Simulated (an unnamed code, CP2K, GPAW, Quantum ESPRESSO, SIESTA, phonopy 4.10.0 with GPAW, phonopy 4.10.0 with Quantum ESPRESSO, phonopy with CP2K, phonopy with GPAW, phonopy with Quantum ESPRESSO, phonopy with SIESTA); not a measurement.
# Zr (Zirconium): modes at Γ in several programs

Is this structure of Zr (Zirconium) stable at the zone centre, and do the programs agree?

Main program and level: Quantum ESPRESSO 7.5; DFT PBE, plane waves, GBRV ultrasoft pseudopotentials (first level).

**1. The starting structure**

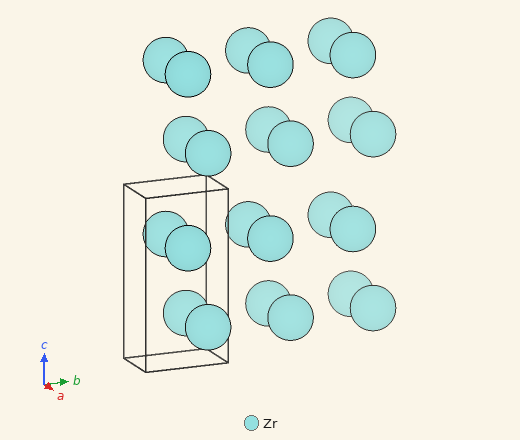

The starting structure, seen slightly off an axis (zirconium light teal). 2×3×2 cells are drawn.

As a file:

```cif
data_structure
_symmetry_space_group_name_H-M 'P 1'
_symmetry_Int_Tables_number 1
_cell_length_a 3.2320
_cell_length_b 3.2320
_cell_length_c 5.1470
_cell_angle_alpha 90.000
_cell_angle_beta 90.000
_cell_angle_gamma 120.000
_cell_volume 46.56
loop_
_atom_site_label
_atom_site_type_symbol
_atom_site_fract_x
_atom_site_fract_y
_atom_site_fract_z
_atom_site_occupancy
Zr1 Zr 0.33333 0.66667 0.25000 1
Zr2 Zr 0.66667 0.33333 0.75000 1
```

**2. A probe with smearing**

A cheap run with smearing and empty bands tells whether the crystal has a gap, which sets the smearing width and the k meshes later on.

This step: DFT PBE, scalar-relativistic, plane waves, PAW; PAW set soft_1 (unnamed code).

input.yaml

```yaml
crystal:
  lattice:
    - [3.232, 0.0, 0.0]
    - [-1.616, 2.79899411, 0.0]
    - [0.0, 0.0, 5.147]
  atoms:
    - { symbol: Zr, position: [0.33333333, 0.66666667, 0.25] }
    - { symbol: Zr, position: [0.66666667, 0.33333333, 0.75] }
kpoints:
  mp_grid: { grid: [6, 6, 4] }
hamiltonian:
  xc: pbe
  pseudopotentials: { kind: paw, paw: { folder: soft_1 } }
scf:
  occupations: { method: gaussian, width: 0.1 }
output:
  forces: true
  stress: true
  eigenvalues: true
```

Launch:

```bash
> dft run input.yaml --threads 4 --pin off --max-ram 9216MiB --backend cpu --events-out ev --progress --plain --runs-dir out
```

Numbers of over 12 decimals in the logs are rounded to 6 here.

Log:

```text
Engine: dft, x86_64-unknown-linux-gnu
Pseudopotentials: kind: paw
Pseudopotential: Zr, paw, valence charge 12, recommended cutoff 420 eV (normal), soft_1/Zr.paw
Functional definition: PBE
  parameter kappa = 0.804
  parameter beta = 0.066725
  exchange = pbe_x(kappa = kappa, mu = beta*pi^2/3)
  correlation = pbe_c(beta = beta)
Crystal: 2 atoms, lattice volume = 46.562 Å³
Basis set: ecut = 420 eV, 929 PW (Γ), exchange–correlation on 48×48×72 points (8 copies of the dense FFT grid, shifted against one another)
Bands: 16, of which v1, the nominal top of the filled ones, is band 12 counted from 1 (11 counted from 0)
Symmetry: 24 space group operations
Space group: P63/mmc (ITA 194), of the structure as read, at distance tolerance 3.6e-5 Å
k-points: 21 of 144
Non-local potential: Zr, projectors of the file, l = 0: 3, l = 1: 2, l = 2: 2, l = 3: 1
[...]
E_aug_tail   = -0.000050  (compensation charges beyond the density's cutoff)
  E_ewald      = -2097.145898
  E_smearing   = -0.012478  (= −TS)
  E_closure    = -0.000000  (closes the sum)
  Σ components = -8367.718070   (vs F -8367.718070, Δ=0.00e0)
--- Forces (eV/Å), atoms counted from 1 ---
  atom   1  Zr     0.00000000    -0.00000000    -0.00000000
  atom   2  Zr     0.00000000     0.00000000     0.00000000
  max |Σ_I F_I| component: 1.85e-17 eV/Å
--- Stress (GPa, compression-positive) ---
        0.004902       0.000000      -0.000000
        0.000000       0.004902      -0.000000
       -0.000000      -0.000000       0.815330
  P = ⅓ Tr σ = 0.2750 GPa (2.750 kbar)
--- Band table (eV; the first three rows and the last of 21) ---
  k-point 0: bands = [... 8 lower, 8.3283, 10.9485, 14.8431, 14.8431, 14.9885, 15.1489, 15.5369, 15.5369]
  k-point 1: bands = [... 8 lower, 8.8349, 10.8604, 14.3952, 14.6142, 14.6706, 14.6706, 15.2017, 15.2017]
  k-point 2: bands = [... 8 lower, 10.0371, 10.0371, 14.0183, 14.0183, 14.7466, 14.7466, 14.7466, 14.7466]
  k-point 20: bands = [... 8 lower, 12.5365, 12.5365, 12.7069, 12.7069, 13.9460, 13.9460, 16.0205, 16.0205]
[key lines of the parts left out:]
SCF converged after 6 iterations
Free energy (F): -8367.718070 eV
Fermi energy:    14.029992 eV
```

Run time: 0.7 s. Hardware: 4 threads of Intel Xeon at 2.70GHz, shared host; peak memory 0.31 GiB.

Worked out from the results:

| Property | Result |
| --- | --- |
| pressure | 0.2750 GPa |
| volume per atom | 23.28 Å³ |
| gap on the k-mesh | 0 eV |

No gap opens on this mesh, so smearing is kept; the start stands at 0.28 GPa.

**3. Relaxing the cell, Quantum ESPRESSO PBE**

A level has its own equilibrium cell, which is sought here; levels that aren't relaxed below take the first one's cell. Plane waves with GBRV ultrasoft potentials: the basis doesn't move with the atoms and converges with the cutoff.

This step: DFT PBE, plane waves, GBRV ultrasoft pseudopotentials (Quantum ESPRESSO 7.5).

relax.py

```python
import os
import numpy as np
from ase.io import read, write
from ase.calculators.espresso import Espresso, EspressoProfile
from ase.constraints import FixSymmetry
from ase.optimize import BFGS
from ase.filters import FrechetCellFilter

def calculator(label):
    return Espresso(profile=EspressoProfile(command='mpirun -n 4 pw.x -nk 4', pseudo_dir=os.path.abspath('pseudo')), directory=label,
                    pseudopotentials={'Zr': 'Zr.upf'}, kpts=(15, 15, 8),
                    input_data=dict(ecutwfc=54.0, ecutrho=324.0, occupations='smearing', smearing='fd', degauss=0.00735, conv_thr=1e-10,
                                    mixing_beta=0.7, electron_maxstep=200, tprnfor=True, tstress=True))

atoms = read('POSCAR')
atoms.set_constraint(FixSymmetry(atoms, symprec=1e-3))
atoms.calc = calculator('relax')
opt = BFGS(FrechetCellFilter(atoms), trajectory='relax.traj')
if not opt.run(fmax=0.002, steps=80):
    raise RuntimeError('relaxation not converged')
print('cell', atoms.cell.cellpar().round(4), 'volume per atom', round(atoms.get_volume() / len(atoms), 4))
```

POSCAR

```
Zr
 1.0000000000000000
     3.2320000000000002    0.0000000000000000    0.0000000000000000
    -1.6160000000000001    2.7989941100000002    0.0000000000000000
     0.0000000000000000    0.0000000000000000    5.1470000000000002
 Zr 
   2
Direct
  0.3333333300000000  0.6666666700000001  0.2500000000000000
  0.6666666700000001  0.3333333300000000  0.7500000000000000
```

Launch:

```bash
> python relax.py
```

Log:

```text
[clock times left out]
Step          Energy          fmax
BFGS:    0    -2698.122832        0.131865
BFGS:    1    -2698.123095        0.103890
BFGS:    2    -2698.123476        0.028211
BFGS:    3    -2698.123501        0.026556
BFGS:    4    -2698.123588        0.003093
BFGS:    5    -2698.123588        0.000580
cell [  3.2301   3.2301   5.1778  90.      90.     120.    ] volume per atom 23.3925
```

Step by step:

| step | energy less that of the first step (eV) | volume (Å³) |
| --- | --- | --- |
| 1 | 0.0000 | 46.56 |
| 2 | -0.0003 | 46.63 |
| 3 | -0.0006 | 46.84 |
| 4 | -0.0007 | 46.84 |
| 5 | -0.0008 | 46.79 |
| 6 | -0.0008 | 46.79 |

| conventional cell, symmetrised | before | after | change |
| --- | --- | --- | --- |
| a (Å) | 3.232 | 3.230 | -0.1 % |
| b (Å) | 3.232 | 3.230 | -0.1 % |
| c (Å) | 5.147 | 5.178 | +0.6 % |
| volume (Å³/atom) | 23.28 | 23.39 | +0.5 % |

The relaxed structure:

```cif
data_structure
_symmetry_space_group_name_H-M 'P 1'
_symmetry_Int_Tables_number 1
_cell_length_a 3.2301
_cell_length_b 3.2301
_cell_length_c 5.1778
_cell_angle_alpha 90.000
_cell_angle_beta 90.000
_cell_angle_gamma 120.000
_cell_volume 46.79
loop_
_atom_site_label
_atom_site_type_symbol
_atom_site_fract_x
_atom_site_fract_y
_atom_site_fract_z
_atom_site_occupancy
Zr1 Zr 0.33333 0.66667 0.25000 1
Zr2 Zr 0.66667 0.33333 0.75000 1
```

Worked out from the results:

| Quantity | Value |
| --- | --- |
| volume per atom | 23.39 Å³ |

The cutoff is raised for this step, since the stress converges more slowly than the forces and a low one would shrink the cell.

**4. Displaced cells, Quantum ESPRESSO PBE (own cell)**

At the zone centre all cells move alike, so single atoms of the unit cell are moved, by 0.03 Å along the few directions that symmetry leaves unlike.

forces.py

```python
import os
import numpy as np
from ase.io import read, write
from ase.calculators.espresso import Espresso, EspressoProfile
from glob import glob

def calculator(label):
    return Espresso(profile=EspressoProfile(command='mpirun -n 4 pw.x -nk 4', pseudo_dir=os.path.abspath('pseudo')), directory=label,
                    pseudopotentials={'Zr': 'Zr.upf'}, kpts=(15, 15, 8),
                    input_data=dict(ecutwfc=40.0, ecutrho=240.0, occupations='smearing', smearing='fd', degauss=0.00735, conv_thr=1e-10,
                                    mixing_beta=0.7, electron_maxstep=200, tprnfor=True, tstress=False))

forces = []
for name in sorted(glob('POSCAR-*')):
    atoms = read(name, format='vasp')
    atoms.calc = calculator(name.replace('POSCAR', 'disp'))
    forces.append(atoms.get_forces())
    print(name, 'energy', round(atoms.get_potential_energy(), 6), 'eV  largest force', round(float(abs(forces[-1]).max()), 5), 'eV/A', flush=True)
np.save('forces.npy', np.array(forces))
```

POSCAR

```
Zr
 1.0000000000000000
     3.2300898942798812    0.0000000000000000    0.0000000000000000
    -1.6150449221399406    2.7973399193875257    0.0000000000000000
     0.0000000000000000    0.0000000000000000    5.1778239999999984
 Zr 
   2
Direct
  0.3333333333333334  0.6666666666666666  0.2500000000000000
  0.6666666666666667  0.3333333333333333  0.7500000000000001
```

displace.py

```python
import phonopy
from phonopy.interface.calculator import read_crystal_structure, write_supercells_with_displacements

cell, info = read_crystal_structure('POSCAR', interface_mode='vasp')
ph = phonopy.Phonopy(cell, supercell_matrix=[1, 1, 1], primitive_matrix='P')
ph.generate_displacements(distance=0.03)
write_supercells_with_displacements('vasp', ph.supercell, ph.supercells_with_displacements)
ph.save('phonopy_disp.yaml')
print(len(ph.supercells_with_displacements), 'displaced supercells of', len(ph.supercell), 'atoms')
```

Launch:

```bash
> python displace.py
> python forces.py
```

Log:

```text
POSCAR-001 energy -2698.121082 eV  largest force 0.10161 eV/A
```

Hardware: 4 MPI ranks.

The largest force component is 0.10 eV/Å. The forces are taken at 40 Ry, well under the cutoff of the relaxation, so they carry a larger basis error.

**5. From forces to phonons, Quantum ESPRESSO PBE (own cell)**

Forces over shifts give the constants, symmetry fills in the rest, and the drift of the forces is removed so that the acoustic modes vanish at Γ.

phonons.py

```python
import numpy as np
import phonopy

ph = phonopy.load('phonopy_disp.yaml', produce_fc=False, is_nac=False)
f = np.load('forces.npy')
ph.forces = f - f.mean(axis=1, keepdims=True)
ph.produce_force_constants()
ph.symmetrize_force_constants()
ph.run_qpoints([[0, 0, 0]])
print('THz', np.round(ph.qpoints.frequencies[0], 3))
ph.set_irreps([0, 0, 0], degeneracy_tolerance=0.05)
ph.show_irreps()
```

Launch:

```bash
> python phonons.py
```

Log:

```text
THz [-0.     0.     0.     2.114  2.114  4.625]

-------------------------------
  Irreducible representations
-------------------------------
q-point: [0. 0. 0.]
Point group: 6/mmm
Point group at q-point: 6/mmm

Original rotation matrices:

     1         2         3         4         5         6
 --------  --------  --------  --------  --------  --------
  1  0  0  -1  0  0   1 -1  0  -1  1  0   0 -1  0   0  1  0
  0  1  0   0 -1  0   1  0  0  -1  0  0   1 -1  0  -1  1  0
  0  0  1   0  0 -1   0  0  1   0  0 -1   0  0  1   0  0 -1

     7         8         9        10        11        12
 --------  --------  --------  --------  --------  --------
 -1  0  0   1  0  0  -1  1  0   1 -1  0   0  1  0   0 -1  0
  0 -1  0   0  1  0  -1  0  0   1  0  0  -1  1  0   1 -1  0
  0  0  1   0  0 -1   0  0  1   0  0 -1   0  0  1   0  0 -1

    13        14        15        16        17        18
 --------  --------  --------  --------  --------  --------
  0 -1  0   0  1  0  -1  0  0   1  0  0  -1  1  0   1 -1  0
 -1  0  0   1  0  0  -1  1  0   1 -1  0   0  1  0   0 -1  0
  0  0 -1   0  0  1   0  0 -1   0  0  1   0  0 -1   0  0  1

    19        20        21        22        23        24
 --------  --------  --------  --------  --------  --------
  0  1  0   0 -1  0   1  0  0  -1  0  0   1 -1  0  -1  1  0
  1  0  0  -1  0  0   1 -1  0  -1  1  0   0 -1  0   0  1  0
  0  0 -1   0  0  1   0  0 -1   0  0  1   0  0 -1   0  0  1

Transformation matrix:

 1.000 -0.000  0.000
 0.000  1.000  0.000
 0.000  0.000  1.000

Rotation matrices after transformation matrix:

     E         i        C6        S3        C3        S6
 --------  --------  --------  --------  --------  --------
  1  0  0  -1  0  0   1 -1  0  -1  1  0   0 -1  0   0  1  0
  0  1  0   0 -1  0   1  0  0  -1  0  0   1 -1  0  -1  1  0
  0  0  1   0  0 -1   0  0  1   0  0 -1   0  0  1   0  0 -1

    C2        sgh       C3        S6        C6        S3
 --------  --------  --------  --------  --------  --------
 -1  0  0   1  0  0  -1  1  0   1 -1  0   0  1  0   0 -1  0
  0 -1  0   0  1  0  -1  0  0   1  0  0  -1  1  0   1 -1  0
  0  0  1   0  0 -1   0  0  1   0  0 -1   0  0  1   0  0 -1

   C2''       sgv       C2'       sgd      C2''       sgv
 --------  --------  --------  --------  --------  --------
  0 -1  0   0  1  0  -1  0  0   1  0  0  -1  1  0   1 -1  0
 -1  0  0   1  0  0  -1  1  0   1 -1  0   0  1  0   0 -1  0
  0  0 -1   0  0  1   0  0 -1   0  0  1   0  0 -1   0  0  1

    C2'       sgd      C2''       sgv       C2'       sgd
 --------  --------  --------  --------  --------  --------
  0  1  0   0 -1  0   1  0  0  -1  0  0   1 -1  0  -1  1  0
  1  0  0  -1  0  0   1 -1  0  -1  1  0   0 -1  0   0  1  0
  0  0 -1   0  0  1   0  0 -1   0  0  1   0  0 -1   0  0  1

Character table:

  1 (  -0.000): Not found. Try adjusting tolerance value in IRREPS.
    ( 3,   0.0) ( 3, 180.0) ( 2,   0.0) ( 2, 180.0) ( 0,   0.0) ( 0,   0.0)
    ( 1, 180.0) ( 1,   0.0) ( 0,   0.0) ( 0,   0.0) ( 2,   0.0) ( 2, 180.0)
    ( 1, 180.0) ( 1,   0.0) ( 1, 180.0) ( 1,   0.0) ( 1, 180.0) ( 1,   0.0)
    ( 1, 180.0) ( 1,   0.0) ( 1, 180.0) ( 1,   0.0) ( 1, 180.0) ( 1,   0.0)

  4 (   2.114): E2g
    ( 2,   0.0) ( 2,   0.0) ( 1, 180.0) ( 1, 180.0) ( 1, 180.0) ( 1, 180.0)
    ( 2,   0.0) ( 2,   0.0) ( 1, 180.0) ( 1, 180.0) ( 1, 180.0) ( 1, 180.0)
    ( 0,   0.0) ( 0,   0.0) ( 0,   0.0) ( 0,   0.0) ( 0,   0.0) ( 0,   0.0)
    ( 0,   0.0) ( 0,   0.0) ( 0,   0.0) ( 0,   0.0) ( 0,   0.0) ( 0,   0.0)

  6 (   4.625): B1g
    ( 1,   0.0) ( 1,   0.0) ( 1, 180.0) ( 1, 180.0) ( 1,   0.0) ( 1,   0.0)
    ( 1, 180.0) ( 1, 180.0) ( 1,   0.0) ( 1,   0.0) ( 1, 180.0) ( 1, 180.0)
    ( 1, 180.0) ( 1, 180.0) ( 1,   0.0) ( 1,   0.0) ( 1, 180.0) ( 1, 180.0)
    ( 1,   0.0) ( 1,   0.0) ( 1, 180.0) ( 1, 180.0) ( 1,   0.0) ( 1,   0.0)
```

Numbers from this step:

```yaml
highest_optical_zone_centre_mode_no_lo_to_term: 154.3 cm⁻¹
lowest_optical_zone_centre_mode: 70.51 cm⁻¹
```

No LO-TO term; unit eigenvectors of the mass-weighted matrix. Modes at Γ:

| mode | frequency (cm⁻¹) |
| --- | --- |
| 1 | 0.0 |
| 2 | 0.0 |
| 3 | 0.0 |
| 4 | 70.5 |
| 5 | 70.5 |
| 6 | 154.3 |

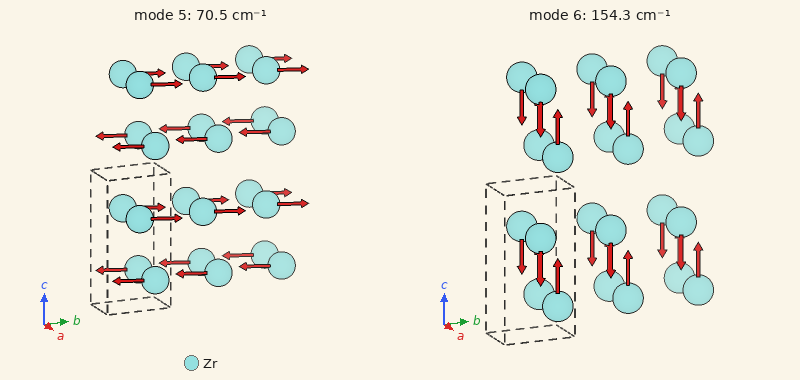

Displacement patterns of modes 5 and 6 at Γ; arrows are exaggerated. 2×3×2 cells are drawn.

The lowest optical mode at Γ lies at 71 cm⁻¹.

**6. Forces on displaced atoms, GPAW PBE**

Plane waves don't move with the atoms and converge with the cutoff; the PAW setups add fixed atomic parts.

This step: DFT PBE, scalar-relativistic, plane waves, GPAW PAW setups (GPAW 26.7.0).

forces.py

```python
import os
import numpy as np
from ase.io import read, write
from gpaw import GPAW, PW, FermiDirac
from glob import glob
from ase.parallel import parprint, world

def calculator(label):
    return GPAW(mode=PW(500), xc='PBE', kpts={'size': (15, 15, 8), 'gamma': True}, occupations=FermiDirac(0.1),
                convergence={'forces': 1e-4, 'density': 1e-7}, maxiter=200, txt=label + '.txt')

forces = []
for name in sorted(glob('POSCAR-*')):
    atoms = read(name, format='vasp')
    atoms.calc = calculator(name.replace('POSCAR', 'disp'))
    forces.append(atoms.get_forces())
    parprint(name, 'energy', round(atoms.get_potential_energy(), 6), 'eV  largest force', round(float(abs(forces[-1]).max()), 5), 'eV/A', flush=True)
if world.rank == 0:
    np.save('forces.npy', np.array(forces))
```

POSCAR is that of step 4.

displace.py is that of step 4.

Launch:

```bash
> python displace.py
> mpirun -n 4 gpaw python forces.py
```

Log:

```text
POSCAR-001 energy -14.793214 eV  largest force 0.10001 eV/A
```

Worked out from the results:

| Quantity | Value |
| --- | --- |
| net force left over, by displaced cell | 0 eV/Å |

The largest force component is 0.10 eV/Å.

**7. Force constants by phonopy, GPAW PBE**

phonons.py is that of step 5.

Launch:

```bash
> python phonons.py
```

Log:

```text
THz [-0.     0.     0.     2.126  2.126  4.588]

-------------------------------
  Irreducible representations
-------------------------------
q-point: [0. 0. 0.]
Point group: 6/mmm
Point group at q-point: 6/mmm

Original rotation matrices:

     1         2         3         4         5         6
 --------  --------  --------  --------  --------  --------
  1  0  0  -1  0  0   1 -1  0  -1  1  0   0 -1  0   0  1  0
  0  1  0   0 -1  0   1  0  0  -1  0  0   1 -1  0  -1  1  0
  0  0  1   0  0 -1   0  0  1   0  0 -1   0  0  1   0  0 -1

     7         8         9        10        11        12
 --------  --------  --------  --------  --------  --------
 -1  0  0   1  0  0  -1  1  0   1 -1  0   0  1  0   0 -1  0
  0 -1  0   0  1  0  -1  0  0   1  0  0  -1  1  0   1 -1  0
  0  0  1   0  0 -1   0  0  1   0  0 -1   0  0  1   0  0 -1

    13        14        15        16        17        18
 --------  --------  --------  --------  --------  --------
  0 -1  0   0  1  0  -1  0  0   1  0  0  -1  1  0   1 -1  0
 -1  0  0   1  0  0  -1  1  0   1 -1  0   0  1  0   0 -1  0
  0  0 -1   0  0  1   0  0 -1   0  0  1   0  0 -1   0  0  1

    19        20        21        22        23        24
 --------  --------  --------  --------  --------  --------
  0  1  0   0 -1  0   1  0  0  -1  0  0   1 -1  0  -1  1  0
  1  0  0  -1  0  0   1 -1  0  -1  1  0   0 -1  0   0  1  0
  0  0 -1   0  0  1   0  0 -1   0  0  1   0  0 -1   0  0  1

Transformation matrix:

 1.000 -0.000  0.000
 0.000  1.000  0.000
 0.000  0.000  1.000

Rotation matrices after transformation matrix:

     E         i        C6        S3        C3        S6
 --------  --------  --------  --------  --------  --------
  1  0  0  -1  0  0   1 -1  0  -1  1  0   0 -1  0   0  1  0
  0  1  0   0 -1  0   1  0  0  -1  0  0   1 -1  0  -1  1  0
  0  0  1   0  0 -1   0  0  1   0  0 -1   0  0  1   0  0 -1

    C2        sgh       C3        S6        C6        S3
 --------  --------  --------  --------  --------  --------
 -1  0  0   1  0  0  -1  1  0   1 -1  0   0  1  0   0 -1  0
  0 -1  0   0  1  0  -1  0  0   1  0  0  -1  1  0   1 -1  0
  0  0  1   0  0 -1   0  0  1   0  0 -1   0  0  1   0  0 -1

   C2''       sgv       C2'       sgd      C2''       sgv
 --------  --------  --------  --------  --------  --------
  0 -1  0   0  1  0  -1  0  0   1  0  0  -1  1  0   1 -1  0
 -1  0  0   1  0  0  -1  1  0   1 -1  0   0  1  0   0 -1  0
  0  0 -1   0  0  1   0  0 -1   0  0  1   0  0 -1   0  0  1

    C2'       sgd      C2''       sgv       C2'       sgd
 --------  --------  --------  --------  --------  --------
  0  1  0   0 -1  0   1  0  0  -1  0  0   1 -1  0  -1  1  0
  1  0  0  -1  0  0   1 -1  0  -1  1  0   0 -1  0   0  1  0
  0  0 -1   0  0  1   0  0 -1   0  0  1   0  0 -1   0  0  1

Character table:

  1 (  -0.000): Not found. Try adjusting tolerance value in IRREPS.
    ( 3,   0.0) ( 3, 180.0) ( 2,   0.0) ( 2, 180.0) ( 0,   0.0) ( 0,   0.0)
    ( 1, 180.0) ( 1,   0.0) ( 0,   0.0) ( 0,   0.0) ( 2,   0.0) ( 2, 180.0)
    ( 1, 180.0) ( 1,   0.0) ( 1, 180.0) ( 1,   0.0) ( 1, 180.0) ( 1,   0.0)
    ( 1, 180.0) ( 1,   0.0) ( 1, 180.0) ( 1,   0.0) ( 1, 180.0) ( 1,   0.0)

  4 (   2.126): E2g
    ( 2,   0.0) ( 2,   0.0) ( 1, 180.0) ( 1, 180.0) ( 1, 180.0) ( 1, 180.0)
    ( 2,   0.0) ( 2,   0.0) ( 1, 180.0) ( 1, 180.0) ( 1, 180.0) ( 1, 180.0)
    ( 0,   0.0) ( 0,   0.0) ( 0,   0.0) ( 0,   0.0) ( 0,   0.0) ( 0,   0.0)
    ( 0,   0.0) ( 0,   0.0) ( 0,   0.0) ( 0,   0.0) ( 0,   0.0) ( 0,   0.0)

  6 (   4.588): B1g
    ( 1,   0.0) ( 1,   0.0) ( 1, 180.0) ( 1, 180.0) ( 1,   0.0) ( 1,   0.0)
    ( 1, 180.0) ( 1, 180.0) ( 1,   0.0) ( 1,   0.0) ( 1, 180.0) ( 1, 180.0)
    ( 1, 180.0) ( 1, 180.0) ( 1,   0.0) ( 1,   0.0) ( 1, 180.0) ( 1, 180.0)
    ( 1,   0.0) ( 1,   0.0) ( 1, 180.0) ( 1, 180.0) ( 1,   0.0) ( 1,   0.0)
```

Numbers from this step:

```yaml
highest_optical_zone_centre_mode_no_lo_to_term: 153.1 cm⁻¹
lowest_optical_zone_centre_mode: 70.93 cm⁻¹
```

No LO-TO term; unit eigenvectors of the mass-weighted matrix. Modes at Γ:

| mode | frequency (cm⁻¹) |
| --- | --- |
| 1 | 0.0 |
| 2 | 0.0 |
| 3 | 0.0 |
| 4 | 70.9 |
| 5 | 70.9 |
| 6 | 153.1 |

The highest optical mode goes from 154.3 cm⁻¹ in the first level to 153.1 cm⁻¹ in the same cell.

**8. Side by side: Quantum ESPRESSO PBE GBRV ultrasoft 40 (own cell) and GPAW PBE 500**

Modes are matched by rank at each shared wavevector, so modes of unlike symmetry can be paired where their order differs.

Numbers from this step:

```yaml
root_mean_square_difference: 0.78 cm⁻¹
largest_difference: 1.22 cm⁻¹
```

Mode numbers are those of the first run; the acoustic modes at Γ are left out. Frequencies side by side, by row:

| q (reciprocal lattice) | mode | Quantum ESPRESSO PBE GBRV ultrasoft 40 (own cell) (cm⁻¹) | GPAW PBE 500 (cm⁻¹) |
| --- | --- | --- | --- |
| 0 0 0 | 4 | 70.51 | 70.93 |
| 0 0 0 | 5 | 70.51 | 70.93 |
| 0 0 0 | 6 | 154.3 | 153.1 |

The largest difference on the solved modes is 1.22 cm⁻¹, 0.79 % of the first level's highest frequency.

(Continued in part 2 of 2.)

[Host names and launcher messages were left out of these logs when they were recorded.]

[Logs are printed without paths, hosts, clocks, repeated set-up lines and the standing remarks that a program may print on its own settings, such as how far it seeks lower states.]

[Hosts, paths, dates, database ids (printed as entryN), source tags and the programs' standing remarks are cut or masked in the printed files.]
